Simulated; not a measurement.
# NaB+ (doublet): inputs that go wrong at distance B1–Na2 = 5.325 Å

2 inputs are run for NaB+ (doublet) as typed; the log has to tell whether the result can be used and what must change.

Computed with an electronic-structure code, Gaussian basis. Level: the settings change from run to run.

### Step 1. The system

The geometry derives from a PBE0/def2-TZVP stationary point (not a proven minimum). One bond is set to the value named and the two fragments are kept rigid. Outer-core shells of the metal stay frozen.

2 atoms, charge 1, spin multiplicity 2.

Atoms are counted from 1 here; the program's logs count them from 0.

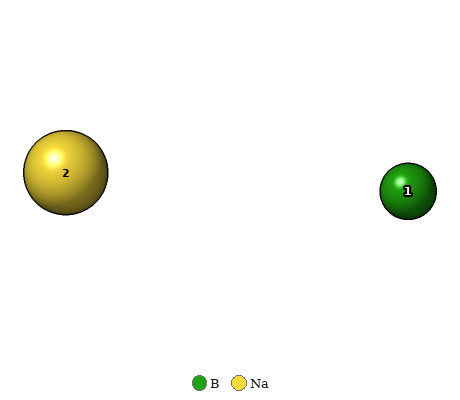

The structure; boron green, sodium yellow; atoms are numbered from 1 in the order of the file.

### Step 2. Input 1

File in.yaml:

```yaml
crystal:
  periodic: [false, false, false]
  atoms:
    - {symbol: B, position_ang: [0.000000, 0.000000, 0.000000]}
    - {symbol: Na, position_ang: [0.000000, 0.000000, 5.325000]}
basis:
  gaussian: {orbitals: cc-pVQZ}
total_charge: 1
magnetization: {spin_polarized: false, initial_magnetization: 1}
hamiltonian: {pseudopotentials: {relativity: scalar}}
correlation: {active_space: {ras: {orbitals: [1, 1, 106], electrons: 3, max_holes: 2, max_particles: 2}, fixed_orbitals: true}}
```

Command:

```console
$ dft run in.yaml --threads 1 --pin off --events-out ev --progress --plain --max-ram 2393MiB
```

The program printed:

```text
Functional definition: HF
  name "HF"
  cite "Fock, Z. Phys. 61, 126 (1930) doi:10.1007/BF01340294"
  parent pbe
  exchange = exact_x
  correlation = 0
672 factors; integrals over basis functions are off by at most 5.2e-4 eV
mean field evaluation 1: about -5072.2001 eV, gradient 6.3e0 eV
mean field evaluation 2: about -5072.2003 eV, gradient 6.3e0 eV
mean field evaluation 4: about -5072.1815 eV, gradient 3.3e0 eV
mean field evaluation 8: about -5072.4166 eV, gradient 9.9e-4 eV
mean field evaluation 16: about -5072.2961 eV, gradient 3.9e-5 eV
mean field evaluation 32: about -5072.3540 eV, gradient 8.3e-1 eV
mean field evaluation 64: about -5072.2961 eV, gradient 2.7e-6 eV
mean field -5072.41663526 eV, -186.4078731383 hartree, gradient 3.3e-6 eV, S^2 0.750000; 7 other end points of the search recorded, 0 dependent functions left out
reference -5072.41663526 eV, -186.4078731383 hartree; 8, 7 occupied and 106, 107 virtual orbitals, 672 factors
Error: with vectors over 9540 determinants and the model space of their search the run needs 2.40 GiB of the host's memory, and 2.33 GiB are given
refused for memory
```

Run time: 4.5 s. Hardware: 1 thread of Arm Neoverse V1, shared host; peak memory 0.45 GiB.

**Diagnosis.** The program refused it for memory. The method needs more than --max-ram allows. Cure: a smaller space or basis, or more memory.

### Step 3. Input 2

File in.yaml:

```yaml
crystal:
  periodic: [false, false, false]
  atoms:
    - {symbol: B, position_ang: [0.000000, 0.000000, 0.000000]}
    - {symbol: Na, position_ang: [0.000000, 0.000000, 5.325000]}
basis:
  gaussian: {orbitals: "6-31G*"}
total_charge: 1
magnetization: {spin_polarized: false, initial_magnetization: 2}
correlation: {active_space: {window: {electrons: 3, orbitals: 7}, fixed_orbitals: true, states: [{multiplicity: 2, weights: [1, 0.5, 1]}]}}
scf: {lower_state_search: light}
```

Launched as before.

The program printed:

```text
Error: a molecule whose nuclei and cores have a total charge of 16 cannot have a net charge of 1 together with 2 unpaired electrons
```

It took 0.03 s on 1 thread of Arm Neoverse V1, shared host.

What is wrong: The run was refused. The number of unpaired electrons doesn't fit the electron count. To mend it, make charge and initial_magnetization agree.

### Step 4. Summary

| input | level | ended | cause | time |
| --- | --- | --- | --- | --- |
| 1 | CISD/cc-pVQZ | out of memory | the method needs more than --max-ram allows | 4.5 s |
| 2 | CASCI(3,7)/6-31G* | refused | the number of unpaired electrons doesn't fit the electron count | 0.03 s |

1 out of memory, 1 refused.
